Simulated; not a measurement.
**Single-point calculation, with input and output: GaN**

System: GaN (F-43m, 2 atoms in the cell).
Method: DFT PBE, scalar-relativistic, plane waves, PAW, no spin polarisation.

The structure derives from a Materials Project entry. Figures and captions count atoms from 1; the log counts them from 0 in places.

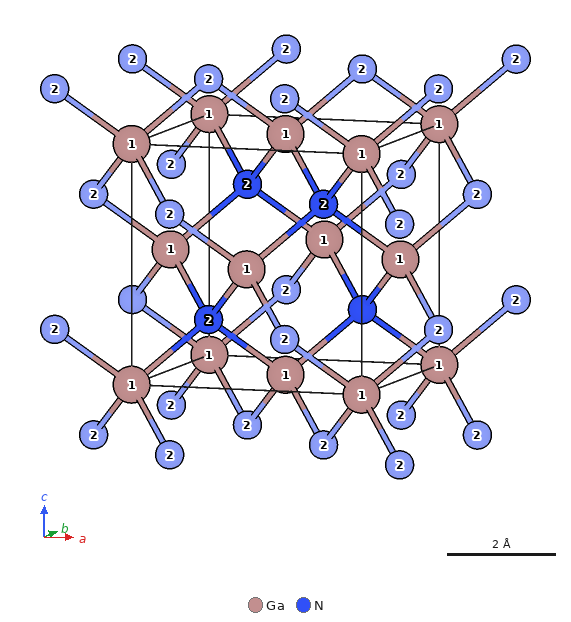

Figure 1. The structure (ball-and-stick view of the cell 4 times as large as that of the calculation, set on its symmetry axes, seen slightly off an axis; neighbours outside the cell are drawn fainter; atoms are numbered from 1 in the order of the input). Near neighbours in the crystal (not all of them lie inside the picture): Ga has 4 N at 1.95 Å; N has 4 Ga at 1.95 Å.

### Summary

- outcome: converged
- space group (tolerance 0.01 Å): F-43m (216)
- electrons treated: 18
- free energy: −4167.8978 eV
- Fermi energy: 10.512 eV
- gap on the k-point mesh: 1.72 eV
- pressure: 5.02 GPa
- largest force (length of the vector): under 0.001 eV/Å
- hardware: 2 threads of AMD EPYC (Zen 5), 32 GiB of memory available, shared host
- peak memory: 0.31 GiB

### Remarks

The cell is under a pressure of 5.0 GPa at this level, so it is not at its equilibrium volume.

### Input file
```yaml
crystal:
  lattice:
    - [0.0, 2.2535006075, 2.2535006075]
    - [2.2535006075, 0.0, 2.2535006075]
    - [2.2535006075, 2.2535006075, 0.0]
  atoms:
    - { symbol: Ga, position: [0.0, 0.0, 0.0] }
    - { symbol: "N", position: [0.75, 0.75, 0.75] }
basis:
  ecutwfc: 420
kpoints:
  mp_grid: { grid: [8, 8, 8] }
hamiltonian:
  xc: pbe
scf:
  occupations: { method: gaussian, width: 0.1 }
output:
  forces: true
  stress: true
  eigenvalues: true
```

Launched with:
```bash
dft run input.yaml --threads 2 --pin off --max-ram 6144MiB --backend cpu --events-out ev --progress --plain --runs-dir out
```

### Output
```
Engine: dft, x86_64-unknown-linux-gnu
Pseudopotentials: kind: paw
Pseudopotential: Ga, paw, valence charge 13, recommended cutoff 420 eV (normal), Ga.paw
Pseudopotential: N, paw, valence charge 5, recommended cutoff 420 eV (normal), N.paw
Functional definition: PBE
  parameter kappa = 0.804
  parameter beta = 0.06672455060314922
  exchange = pbe_x(kappa = kappa, mu = beta*pi^2/3)
  correlation = pbe_c(beta = beta)
Crystal: 2 atoms, lattice volume = 22.888 Å³
Basis set: ecut = 420 eV, 459 PW (Γ), exchange–correlation on 48×48×48 points (8 copies of the dense FFT grid, shifted against one another)
Bands: 13, of which v1, the nominal top of the filled ones, is band 9 counted from 1 (8 counted from 0)
Symmetry: 24 space group operations
Space group: F-43m (ITA 216), of the structure as read, at distance tolerance 2.8e-5 Å
k-points: 29 of 512 (time reversal used)
Non-local potential: Ga, projectors of the file, l = 0: 2, l = 1: 2, l = 2: 3, l = 3: 1
Non-local potential: N, projectors of the file, l = 0: 2, l = 1: 2, l = 2: 1
PAW form: soft (Blöchl's): semilocal exchange-correlation on the pseudo side does not see the compensation charge
PAW one-centre angular grid: Ga, 590 points (default); XC on 64 Gauss nodes
PAW one-centre angular grid: N, 110 points (default); XC on 64 Gauss nodes
Initial density: superposition of atomic densities (neutral atoms: chi_scale 0, normalization atom), corrected by the library's trained network
Initial wavefunctions: pseudopotential atomic-orbital guess
Functional: x = pbe(κ = 0.804, μ = 0.2195149727645171), c = pbe(β = 0.06672455060314922)
SCF iter   1: F=—  HF=-4167.897421 eV  |F-HF|=—  |Δ(HF+E_count)|=         —  Δρ=6.19e-4  dr2=2.76e-5  ethr=1.77e-3  ⟨swp⟩=4.7  Hψ=1904  notcnv=0
preconditioner: auto → none  [insulator: Δε(μ)=1.714 eV  Ē_g=18.753 eV  σ=0.100 eV  W_gap=1.00  n_scr=8 (ndim 8)  ℏωp=32.9 eV  f_vac=0.001  D(μ)=0.00/eV (n_scr^D=0)  ε∞_Penn≈4.1]
SCF iter   2: F=—  HF=-4167.897720 eV  |F-HF|=—  |Δ(HF+E_count)|=   3.00e-4  Δρ=3.37e-4  dr2=8.73e-6  ethr=1.53e-7  ⟨swp⟩=2.8  Hψ=909  notcnv=0
SCF iter   3: F=—  HF=-4167.897763 eV  |F-HF|=—  |Δ(HF+E_count)|=   4.27e-5  Δρ=1.25e-4  dr2=1.21e-6  ethr=4.85e-8  ⟨swp⟩=2.0  Hψ=621  notcnv=0
SCF iter   4: F=—  HF=-4167.897770 eV  |F-HF|=—  |Δ(HF+E_count)|=   7.25e-6  Δρ=2.30e-5  dr2=9.57e-8  ethr=6.74e-9  ⟨swp⟩=2.0  Hψ=638  notcnv=0
iter 5 did not close the SCF: its close was put off for the readings that it lacked (scf_convergence_deferred on its scf_iter line)
SCF iter   5: F=-4167.897770 eV  HF=-4167.897770 eV  |F-HF|=3.75e-9  |Δ(HF+E_count)|=   3.63e-8  Δρ=1.04e-5  dr2=9.25e-9  ethr=5.32e-10  ⟨swp⟩=2.0  Hψ=638  notcnv=0
SCF iter   6: F=-4167.897770 eV  HF=-4167.897770 eV  |F-HF|=5.64e-11  |Δ(HF+E_count)|=   6.58e-9  Δρ=1.61e-6  dr2=2.24e-10  ethr=5.14e-11  ⟨swp⟩=1.6  Hψ=1211  notcnv=0
SCF 1 converged in 6 iterations: F = -4167.897770 eV  dr2 = 2.24e-10
  greatest PAW one-centre occupation: 0.995 electrons in one spin orbital (limit 2), on the Ga atom at site 0 (counted from 0), in its partial waves of l = 2
SCF converged after 6 iterations
Free energy (F): -4167.897770 eV
Harris-Foulkes:  -4167.897770 eV  (|F-HF|=5.64e-11)
Internal energy: -4167.897770 eV  (E = F + TS)
E sigma→0 (E₀):  -4167.897770 eV
Fermi energy:    10.511978 eV
--- Per-component energies (eV) ---
  E_band       = -5.643148
  E_kinetic    = 247.132608
  E_local      = -1949.947062  (includes V_loc(G=0)·N_el)
  E_nonlocal   = 474.309612
  E_hartree    = 897.114767
  E_xc         = -128.818634
  E_vxc        = -134.162043  (∫ρ·V_xc dr)
  E_paw        = -2120.254246  (= ΣΔE_a)
  E_vpaw       = -437.205335  (= ΣTr[D̂ρ^β])
  E_aug_tail   = 0.000139  (compensation charges beyond the density's cutoff)
  E_ewald      = -1587.434954
  E_smearing   = -0.000000  (= −TS)
  E_closure    = 0.000000  (closes the sum)
  Σ components = -4167.897770   (vs F -4167.897770, Δ=0.00e0)
--- Forces (eV/Å), atoms counted from 1 ---
  atom   1  Ga    -0.00000000     0.00000000     0.00000000
  atom   2  N      0.00000000    -0.00000000    -0.00000000
  max |Σ_I F_I| component: 3.70e-17 eV/Å
--- Stress (GPa, compression-positive) ---
        5.020456      -0.000000       0.000000
       -0.000000       5.020456       0.000000
       -0.000000       0.000000       5.020456
  P = ⅓ Tr σ = 5.0205 GPa (50.205 kbar)
--- Band table (eV; the first three rows and the last of 29) ---
  k-point 0: bands = ["-6.2809", "-3.8373", "-3.8373", "-3.8373", "-3.5203", "-3.5203", "9.6505", "9.6505", "9.6505", "11.3671", "19.9614", "19.9614", "19.9614"]
  k-point 1: bands = ["-6.1145", "-3.8169", "-3.8169", "-3.7717", "-3.5219", "-3.5219", "8.1221", "9.4891", "9.4891", "12.5183", "19.2543", "20.1978", "20.1978"]
  k-point 2: bands = ["-5.7463", "-3.7768", "-3.7768", "-3.5156", "-3.5156", "-3.4654", "5.7942", "9.1303", "9.1303", "13.7085", "18.4338", "20.4151", "20.4151"]
  k-point 28: bands = ["-5.2268", "-3.6903", "-3.6643", "-3.5115", "-3.5099", "-1.5450", "3.9562", "5.9590", "6.0143", "15.8706", "18.0351", "19.9149", "20.7605"]
```

Cost: the PBE single point behind this (2 atoms in its input) took 0.28 s of wall time on 2 threads of AMD EPYC 9R45 (Zen 5). The machine was shared with other jobs. The program was a development build.
